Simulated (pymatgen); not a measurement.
# Replacing Dy by Er in Dy₂Al₃Si₂: what the powder lines tell

Dy₂Al₃Si₂ in the monoclinic space group C2/m, with a = 10.144 Å, b = 4.028 Å, c = 6.580 Å and β = 101.0°. Kinematic patterns for neutrons of 2.41 Å, with 50 % of the Dy atoms replaced at random by Er. Each pattern is scaled to its strongest line.

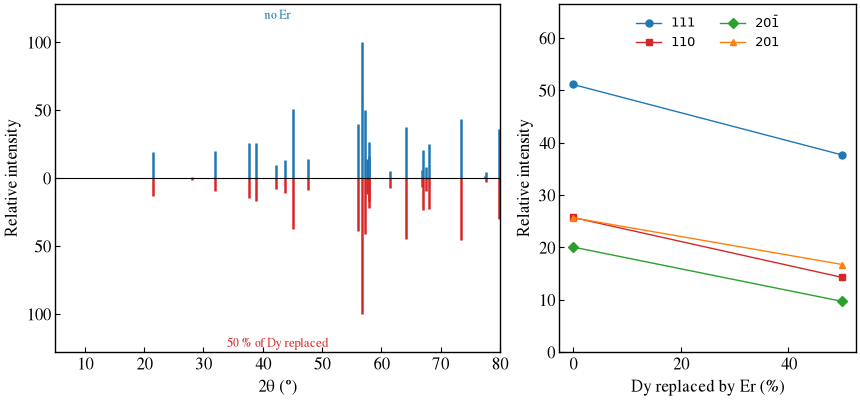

(111) at 45.19° changes most, from 51 % of the strongest line to 38 %. The cell was kept fixed, so the lines stay where they are; in a real solid solution the lattice constants would change too and shift them.

Values given without a source come from calculations.

Wall times of the underlying runs (pymatgen, neutron powder pattern, Dy2Al3Si2): 2 runs, 1.5 s each, on 1 thread of Arm Neoverse V1, shared host.
